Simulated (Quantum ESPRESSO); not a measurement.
# Core-hole calculation of the N K edge in Li2HN (Imm2), part 3 of 4

What does one-electron theory with a core hole give for the N K edge of Li2HN (Imm2)?

Quantum ESPRESSO 7.5; X-ray absorption near-edge structure, plane-wave PAW PBEsol, one-electron final states by a Lanczos continued fraction.

So far. Step 2 (Ground state of the crystal): The mesh shows a gap of 2.72 eV, so the hole is first treated in a charged cell, without the excited electron. Step 3 (Spectrum without a core hole, N atom 1): Main maxima below 24 eV (height): 2.3 eV (1.11), 6.8 eV (2.13), 14.9 eV (1.02), 17.3 eV (1.46) and 23.2 eV (0.84). A K edge sees empty p states on the absorber.

**8. Spectrum with FCH, N atom 1**

The Lanczos recursion gives the spectrum without computing empty bands; each polarisation needs a run of its own on the full k mesh. xe0 is set between filled and empty states, and states below it are cut. The file of filecore holds the core orbital, taken from the hole-free data set.

The input, xspectra.in:

```
&input_xspectra
   calculation='xanes_dipole', edge='K'
   prefix='x', outdir='tmp', xiabs=1, xe0=3.7531
   xonly_plot=.false., x_save_file='xanes.sav'
   xniter=3000, xcheck_conv=20, xerror=0.005
   xcoordcrys=.false., xepsilon(1)=1, xepsilon(2)=0, xepsilon(3)=0
/
&plot
   xnepoint=413, xemin=-10, xemax=45, terminator=.true., cut_occ_states=.true.
   xgamma=0.4
/
&pseudos
   filecore='../N.wfc'
/
&cut_occ
   cut_desmooth=0.1, cut_stepl=0.05, cut_stepu=0.05, cut_ierror=1e-5
/
5 5 5 0 0 0
```

xspectra_1.in, as its differences from xspectra.in of step 8:

```diff
@@ -5,3 +5,3 @@
    xniter=3000, xcheck_conv=20, xerror=0.005
-   xcoordcrys=.false., xepsilon(1)=1, xepsilon(2)=0, xepsilon(3)=0
+   xcoordcrys=.false., xepsilon(1)=0, xepsilon(2)=1, xepsilon(3)=0
 /
```

xspectra_2.in, as its differences from xspectra_1.in of step 8:

```diff
@@ -5,3 +5,3 @@
    xniter=3000, xcheck_conv=20, xerror=0.005
-   xcoordcrys=.false., xepsilon(1)=0, xepsilon(2)=1, xepsilon(3)=0
+   xcoordcrys=.false., xepsilon(1)=0, xepsilon(2)=0, xepsilon(3)=1
 /
```

Command:

```console
$ OMP_NUM_THREADS=1 mpirun --oversubscribe --bind-to none -np 4 xspectra.x -nk 4 -in xspectra.in > xspectra.out
```

Output:

```text
     [... banner and references ...]
Reading input_file

     calculation: xanes_dipole

     xepsilon  [cartesian coordinates]:   1.000000   0.000000   0.000000

     xonly_plot: FALSE
        => complete calculation: Lanczos + spectrum plot

     filecore (core-wavefunction file): ../N.wfc

     main plot parameters:
        cut_occ_states: TRUE
        gamma_mode:  constant
        -> using xgamma [eV]:  0.40
        xemin [eV]: -10.00
        xemax [eV]:  45.00
        xnepoint:  413
        xe0 [eV]:   3.753100 (energy zero read in input file)

     WARNING: variable ef_r is obsolete

                      Reading SCF save directory: x.save

     tmp/x.save/

     Exchange-correlation= PBESOL
                           (   1   4  10   8   0   0   0)

     G-vector sticks info

     negative rho (up, down):  1.914E-02 0.000E+00

                           Getting the Fermi energy

     From SCF save directory:
        ehomo [eV]:    2.8049 (highest occupied level)
        elumo [eV]:    4.7013 (lowest occupied level)
        ef    [eV]:    2.8049

     -> ef (in eV) will be written in x_save_file

                           Energy zero of the spectrum

     -> ef will NOT be used as energy zero of the spectrum
       (because xe0 read in input file)

     G-vector sticks info

     bravais-lattice index     =            0
     lattice parameter (alat)  =       9.3565  a.u.
     unit-cell volume          =     895.4831 (a.u.)^3
     number of atoms/cell      =           16
     number of atomic types    =            4
     number of electrons       =        48.00
     number of Kohn-Sham states=           28
     kinetic-energy cutoff     =      50.0000  Ry
     charge density cutoff     =     410.0000  Ry
     Exchange-correlation= PBESOL
                           (   1   4  10   8   0   0   0)

     celldm(1)=   9.356509  celldm(2)=   0.000000  celldm(3)=   0.000000
     celldm(4)=   0.000000  celldm(5)=   0.000000  celldm(6)=   0.000000

     crystal axes: (cart. coord. in units of alat)
               a(1) = (  -0.716261   0.000000   0.697832 )
               a(2) = (  -0.716261   0.000000  -0.697832 )
               a(3) = (   0.000000  -1.093612   0.697832 )

     reciprocal axes: (cart. coord. in units 2 pi/alat)
               b(1) = ( -0.698069  0.457200  0.716505 )
               b(2) = ( -0.698069 -0.457200 -0.716505 )
               b(3) = ( -0.000000 -0.914401  0.000000 )

     ../pp/N.pbesol-n-kjpaw-1sch.UPF
     Pseudo is Projector augmented-wave + core cor, Zval =  6.0
     Shape of augmentation charge: PSQ
     Using radial grid of 1085 points,  4 beta functions with:
                l(1) =   0
                l(2) =   0
                l(3) =   1
                l(4) =   1
     Q(r) pseudized with 0 coefficients

     ../pp/N.pbesol-n-kjpaw.UPF
     Pseudo is Projector augmented-wave + core cor, Zval =  5.0
     Shape of augmentation charge: PSQ
     Using radial grid of 1085 points,  4 beta functions with:
                l(1) =   0
                l(2) =   0
                l(3) =   1
                l(4) =   1
     Q(r) pseudized with 0 coefficients

     PseudoPot. #3 for Li:     Pseudo is Projector augmented-wave, Zval =  3.0

     ../pp/H.pbesol-n-kjpaw.UPF
     Pseudo is Projector augmented-wave, Zval =  1.0
     Shape of augmentation charge: PSQ
     Using radial grid of  929 points,  2 beta functions with:
                l(1) =   0
                l(2) =   0
     Q(r) pseudized with 0 coefficients

     atomic species   valence    mass     pseudopotential
     N0                6.00     1.00000     N ( 1.00)
     N                 5.00     1.00000     N ( 1.00)
     Li                3.00     1.00000     Li( 1.00)
     H                 1.00     1.00000     H ( 1.00)

      4 Sym. Ops. (no inversion) found

   Cartesian axes

     site n.     atom                  positions (alat units)
         1        N0     tau(   1) = (  -0.7162614   0.0000000  -0.0429620  )
         2        N      tau(   2) = (  -1.0743921  -0.5468062   0.3059540  )
[...]
14        H      tau(  14) = (  -0.3581307  -0.5468062   0.5146435  )
        15        H      tau(  15) = (  -0.7162614   0.0000000   0.1657274  )
        16        H      tau(  16) = (  -1.0743921  -0.5468062   0.5146435  )

     number of k points=   125

     Number of k-points >= 100: set verbosity='high' to print them.

     Dense  grid:   125529 G-vectors     FFT dimensions: (  64,  64,  80)

     Smooth grid:    42773 G-vectors     FFT dimensions: (  45,  45,  60)

     The potential is recalculated from file :
     tmp/x.save/charge-density

     negative rho (up, down):  1.914E-02 0.000E+00
     Starting wfcs are   60 atomic wfcs
     Checking if some PAW data can be deallocated...

               Reading core wavefunction file for the absorbing atom

     ../N.wfc successfully read

                              Attributing the PAW radii
                     for the absorbing atom [units: Bohr radius]

        PAW proj 1: r_paw(l= 0)= 1.95  (1.5*r_cut)
        PAW proj 2: r_paw(l= 0)= 1.95  (1.5*r_cut)
        PAW proj 3: r_paw(l= 1)= 2.03  (1.5*r_cut)
        PAW proj 4: r_paw(l= 1)= 2.03  (1.5*r_cut)

        NB: The calculation will not necessary use all these r_paw values.
            - For a edge in the electric-dipole approximation,
              only the r_paw(l=1) values are used.
            - For a K edge in the electric-quadrupole approximation,
              only the r_paw(l=2) values are used.

            - For a L2 or L3 edge in the electric-quadrupole approximation,

              all projectors (s, p and d) are used.

     init_gipaw_1: projectors nearly linearly dependent:
     ntyp =  4, l/n1/n2 =  0 2 1  0.99769444

                          Starting XANES calculation
                     in the electric dipole approximation

     Method of calculation based on the Lanczos recursion algorithm
        - STEP 1: Construction of a kpoint-dependent Lanczos basis,
          in which the Hamiltonian is tridiagonal (each 'iter'
          corresponds to the calculation of one more Lanczos vector)
        - STEP 2: Calculation of the cross-section as a continued fraction
          averaged over the k-points.

     ... Begin STEP 1 ...

        Radial transition matrix element(s) used in the calculation of the
        initial vector of the Lanczos basis (|tilde{phi}_abs> normalized)
        | For PAW proj. (l=1) #1: radial matrix element =   0.183497983
        | For PAW proj. (l=1) #2: radial matrix element =   0.221519759

NB: the    32 k-point are not all listed below because npool=  4
        |-------------------------------------------------------------
        ! k-point #     1:  (-0.0000,  0.0000,  0.0000),  0.0160,   1
        |-------------------------------------------------------------
 okvan= T
        |   Norm of the initial Lanczos vector: 0.14715807E+00
        |   Estimated error at iter     20:   1.00638404
        |   Estimated error at iter     40:   0.31664281
        |   Estimated error at iter     60:   0.15530948
        |   Estimated error at iter     80:   0.16471727
        |   Estimated error at iter    100:   0.03933609
[...]
!   => CONVERGED at iter    240 with error=  0.00448265
        |-------------------------------------------------------------
        ! k-point #     2:  (-0.0000, -0.1829,  0.0000),  0.0160,   1
        |-------------------------------------------------------------
 okvan= T
        |   Norm of the initial Lanczos vector: 0.14716376E+00
[...]
!   => CONVERGED at iter    300 with error=  0.00460850
        |-------------------------------------------------------------
     [... 29 further k-points ...]
        ! k-point #    32:  (-0.2792, -0.1829,  0.0000),  0.0160,   1
        |-------------------------------------------------------------
 okvan= T
        |   Norm of the initial Lanczos vector: 0.14715866E+00
[...]
|   Estimated error at iter    400:   0.01288037
        |   Estimated error at iter    420:   0.00938431
        |   Estimated error at iter    440:   0.00819967
        !   => CONVERGED at iter    460 with error=  0.00231470

     Results of STEP 1 successfully written in x_save_file
     x_save_file name:
     ->  xanes.sav
     x_save_file version:  2

     ... End STEP 1 ...

     ... Begin STEP 2 ...

     The spectrum is calculated using the following parameters:
        xe0 [eV]:    3.7531
        the occupied states are elimintate from the spectrum
        xemin [eV]: -10.00
        xemax [eV]:  45.00
        xnepoint:  413
        constant broadening parameter [eV]:    0.400
        Core level energy [eV]:  -409.9
         (from electron binding energy of neutral atoms in X-ray data booklet)

     Cross-section successfully written in xanes.dat

     ... End STEP 2 ...

                                END JOB XSpectra
```

Wall time 2.2 min (4 MPI ranks of Intel Xeon 6975P-C (Granite Rapids), shared host); peak memory 0.13 GiB.

The N K spectrum, N atom 1, full core hole (charged cell) (energy from the lowest empty level; intensity scaled to a mean of 1 over the first 20 eV; the points at xe0, where the cut of filled states can leave a spike, are interpolated; polarised curves are means over the symmetry-equivalent atoms):

```
E (eV)  isotropic  ε ∥ x  ε ∥ y  ε ∥ z
  -2.0       0.06   0.03   0.03   0.10
  -0.5       0.14   0.06   0.06   0.30
   1.0       0.92   0.25   0.17   2.35
   2.5       1.03   0.58   0.87   1.62
   4.0       1.31   1.13   1.05   1.75
   5.5       1.62   0.97   2.23   1.65
   7.0       1.83   2.01   1.71   1.78
   8.5       0.99   1.57   0.81   0.58
  10.0       0.57   0.69   0.49   0.54
  11.5       0.46   0.50   0.46   0.42
  13.0       0.39   0.32   0.38   0.46
  14.5       0.91   0.80   1.07   0.85
  16.0       1.00   0.96   0.87   1.17
  17.5       1.19   1.27   0.85   1.46
  19.0       0.69   0.41   0.61   1.06
  20.5       0.58   0.47   0.45   0.83
  22.0       0.59   0.42   0.60   0.76
  23.5       0.69   0.69   0.73   0.65
  25.0       0.51   0.45   0.50   0.58
  26.5       0.52   0.44   0.58   0.53
  28.0       0.39   0.42   0.40   0.36
  29.5       0.40   0.44   0.40   0.35
  31.0       0.43   0.57   0.40   0.34
```

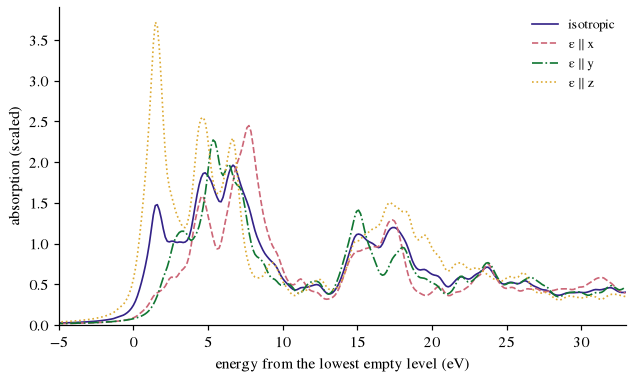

The N K edge, N atom 1, full core hole (charged cell): main maxima at 1.6, 4.8 and 6.7 eV.

Main maxima below 24 eV (height): 1.6 eV (1.48), 4.8 eV (1.87), 6.7 eV (1.96), 15.1 eV (1.12), 17.5 eV (1.20) and 23.8 eV (0.71). 

The hole costs E(hole) − E(ground) = 397.82 eV, and the lowest empty level of the hole cell lies at 4.70 eV, which puts the zero at 402.52 eV. One term is added: -7.82 eV, since the hole is spin-paired here and a spin-polarised one costs that much less in the free atom (computed apart). The photon energy is then 394.70 eV. The functional and the charged cell's background leave an error in such absolute values: in the free atom PBEsol prices this hole 1.8 eV below PBE (computed apart), and PBE is itself good to a few eV.

**9. Another broadening**

The final state's lifetime shortens with energy, so measured features broaden above the edge; the saved Lanczos coefficients are redrawn with a width that grows.

The input, xspectra_plot.in:

```
&input_xspectra
   calculation='xanes_dipole', edge='K'
   prefix='x', outdir='tmp', xiabs=1, xe0=3.7531
   xonly_plot=.true., x_save_file='xanes.sav'
   xniter=3000, xcheck_conv=20, xerror=0.005
   xcoordcrys=.false., xepsilon(1)=1, xepsilon(2)=0, xepsilon(3)=0
/
&plot
   xnepoint=413, xemin=-10, xemax=45, terminator=.true., cut_occ_states=.true.
   gamma_mode='variable', gamma_energy(1)=4, gamma_energy(2)=25, gamma_value(1)=0.3, gamma_value(2)=2.5
/
&pseudos
   filecore='../N.wfc'
/
&cut_occ
   cut_desmooth=0.1, cut_stepl=0.05, cut_stepu=0.05, cut_ierror=1e-5
/
5 5 5 0 0 0
```

Command:

```console
$ OMP_NUM_THREADS=1 xspectra.x -in xspectra_plot.in > xspectra_plot.out
```

Output:

```text
     [... banner and references ...]
Reading input_file
     -------------------------------------------------------------------------

     calculation: xanes_dipole

     xonly_plot: TRUE
        => only the spectrum plot

     main plot parameters:
        cut_occ_states: TRUE
        gamma_mode:  variable
        -> first, constant up to point ( 4.00, 0.30) [eV]
        -> then, linear up to point (25.00, 2.50) [eV]
        -> finally, constant up to xemax
        xemin [eV]: -10.00
        xemax [eV]:  45.00
        xnepoint:  413
[...]
xemin [eV]: -10.00
        xemax [eV]:  45.00
        xnepoint:  413
        energy-dependent broadening parameter:
         -> first, constant up to point ( 4.00, 0.30) [eV]
         -> then, linear up to point (25.00, 2.50) [eV]
         -> finally, constant up to xemax
        Core level energy [eV]:  -409.9
         (from electron binding energy of neutral atoms in X-ray data booklet)

     Cross-section successfully written in xanes.dat

     -------------------------------------------------------------------------
                                END JOB XSpectra
     -------------------------------------------------------------------------
[key lines of the parts left out:]
Fermi level [eV]:   2.8049
```

Wall time 5.3 s (1 MPI rank); peak memory 0.05 GiB.

With a Lorentzian half width 0.3 eV up to 4 eV, rising linearly to 2.5 eV at 25 eV (counted from xe0, 0.9 eV below the zero used here), the maxima are 1.5 eV (1.71), 2.7 eV (1.06), 4.8 eV (1.84), 6.5 eV (1.76) and 16.7 eV (0.91).

**10. Supercell with XCH, N atom 1**

The holes are 5.0 Å apart. The excited electron is kept in the cell, where it fills the lowest empty states and screens the hole.

Changed against the first core-hole run: core hole to XCH.

The input, scf.in:

```
&control
   calculation='scf', prefix='x', pseudo_dir='../pp', outdir='tmp', tprnfor=.true.
/
&system
   ibrav=0, nat=16, ntyp=4, nbnd=30
   ecutwfc=50, ecutrho=410
   occupations='smearing', smearing='gaussian', degauss=0.003
/
&electrons
   conv_thr=1.6e-07, electron_maxstep=120
   mixing_beta=0.5
/
ATOMIC_SPECIES
N0 1.0 N.pbesol-n-kjpaw-1sch.UPF
N 1.0 N.pbesol-n-kjpaw.UPF
Li 1.0 Li.pbesol-sl-kjpaw.UPF
H 1.0 H.pbesol-n-kjpaw.UPF
CELL_PARAMETERS angstrom
  -3.54639000 0.00000000 3.45514200
  -3.54639000 0.00000000 -3.45514200
  0.00000000 -5.41475000 3.45514200
ATOMIC_POSITIONS crystal
N0   0.46921750 0.53078250 0.00000000
N    0.71921750 0.78078250 0.50000000
N    0.96921750 0.03078250 0.00000000
N    0.21921750 0.28078250 0.50000000
Li   0.86908150 0.63091850 0.78387500
Li   0.11908150 0.88091850 0.28387500
Li   0.36908150 0.13091850 0.78387500
Li   0.61908150 0.38091850 0.28387500
Li   0.40295650 0.59704350 0.71612500
Li   0.65295650 0.84704350 0.21612500
Li   0.90295650 0.09704350 0.71612500
Li   0.15295650 0.34704350 0.21612500
H    0.11874450 0.88125550 0.00000000
H    0.36874450 0.13125550 0.50000000
H    0.61874450 0.38125550 0.00000000
H    0.86874450 0.63125550 0.50000000
K_POINTS automatic
4 4 4 0 0 0
```

Command:

```console
$ OMP_NUM_THREADS=1 mpirun --oversubscribe --bind-to none -np 4 pw.x -nk 4 -in scf.in > scf.out
```

Output:

```text
     [... banner and references ...]
[banner, memory and clock lines left out]
using ibrav=0 with symmetry is DISCOURAGED, use correct ibrav instead

     G-vector sticks info

     bravais-lattice index     =            0
     lattice parameter (alat)  =       9.3565  a.u.
     unit-cell volume          =     895.4831 (a.u.)^3
     number of atoms/cell      =           16
     number of atomic types    =            4
     number of electrons       =        49.00
     number of Kohn-Sham states=           30
     kinetic-energy cutoff     =      50.0000  Ry
     charge density cutoff     =     410.0000  Ry
     scf convergence threshold =      1.6E-07
     mixing beta               =       0.5000
     number of iterations used =            8  plain     mixing
     Exchange-correlation= SLA  PW   PSX  PSC
                           (   1   4  10   8   0   0   0)

     celldm(1)=   9.356509  celldm(2)=   0.000000  celldm(3)=   0.000000
     celldm(4)=   0.000000  celldm(5)=   0.000000  celldm(6)=   0.000000

     crystal axes: (cart. coord. in units of alat)
               a(1) = (  -0.716261   0.000000   0.697832 )
               a(2) = (  -0.716261   0.000000  -0.697832 )
               a(3) = (   0.000000  -1.093612   0.697832 )

     reciprocal axes: (cart. coord. in units 2 pi/alat)
               b(1) = ( -0.698069  0.457200  0.716505 )
               b(2) = ( -0.698069 -0.457200 -0.716505 )
               b(3) = ( -0.000000 -0.914401  0.000000 )

     ../pp/N.pbesol-n-kjpaw-1sch.UPF
     Pseudo is Projector augmented-wave + core cor, Zval =  6.0
     Shape of augmentation charge: PSQ
[...]
iteration # 13     ecut=    50.00 Ry     beta= 0.50
     Davidson diagonalization with overlap
     ethr =  4.00E-10,  avg # of iterations =  5.8

     negative rho (up, down):  1.878E-02 0.000E+00

     End of self-consistent calculation

          k =-0.0000 0.0000 0.0000 (  5355 PWs)   bands (ev):

   -41.3193 -41.2911 -41.2697 -41.2471 -41.2000 -41.1915 -40.7816 -40.7766
   -14.3169 -11.1981 -10.7434 -10.7364  -4.4095  -2.3414  -1.6320  -1.4478
    -1.2364  -0.4394   0.8663   0.9754   1.3569   1.5050   2.3408   2.4611
     4.7580   5.3600   6.8739   7.3730   8.8937   9.3320

     [... bands of 17 further k-points ...]

     the Fermi energy is     5.8983 ev

!    total energy              =    -242.64191050 Ry
     total all-electron energy =      -531.319216 Ry
     estimated scf accuracy    <       0.00000002 Ry
     smearing contrib. (-TS)   =      -0.00007355 Ry
     internal energy E=F+TS    =    -242.64183696 Ry

     The total energy is F=E-TS. E is the sum of the following terms:
     one-electron contribution =    -100.33095427 Ry
     hartree contribution      =      56.70572591 Ry
     xc contribution           =     -55.58488516 Ry
     ewald contribution        =    -117.93423355 Ry
     one-center paw contrib.   =     -25.49748989 Ry

     convergence has been achieved in  13 iterations

     negative rho (up, down):  1.878E-02 0.000E+00

     Forces acting on atoms (cartesian axes, Ry/au):

     atom    1 type  1   force =    -0.00000000    0.00000000   -0.01279026
     atom    2 type  2   force =    -0.00000000   -0.00000000   -0.01926566
     atom    3 type  2   force =     0.00000000   -0.00000000   -0.04110980
[...]
atom   15 type  4   force =    -0.00000000   -0.00000000   -0.00905886
     atom   16 type  4   force =     0.00000000   -0.00000000    0.02018351

     Total force =     0.087893     Total SCF correction =     0.000082

     XML data file, charge density, pseudopotentials, collected wavefunctions
```

Wall time 18 s (4 MPI ranks); peak memory 0.17 GiB; 71 s of CPU time.

Energy with the hole: -7228.966 eV, cores included.

**11. Excitation energy, N atom 1**

With the excited electron kept in the cell the system stays neutral, and the energy difference is an excitation energy by itself. In a small cell that electron takes up a good share of the lowest empty band, or all of one, which shifts the value from the true onset.

The total-energy difference is 403.41 eV. With the free-atom term of -7.82 eV for this edge, the photon energy is 395.59 eV.

[end of part 3 of 4]

[Banner, clock and machine lines of the logs are left out without a mark of their own.]

[Logs are printed without paths, hosts, clocks, repeated set-up lines and the standing remarks that a program may print on its own settings, such as how far it seeks lower states.]

[Hosts, paths, dates, database ids (printed as entryN), source tags and the programs' standing remarks are cut or masked in the printed files.]

[Lists of maxima count a maximum above −3 eV only where it reaches 4 % of the highest in the window and stands out from its surroundings by 2 % of it (1.5 % where it reaches 55 %); shoulders and weaker maxima are passed over, and of the rest the first, up to two pre-edge ones and the few strongest are named.]
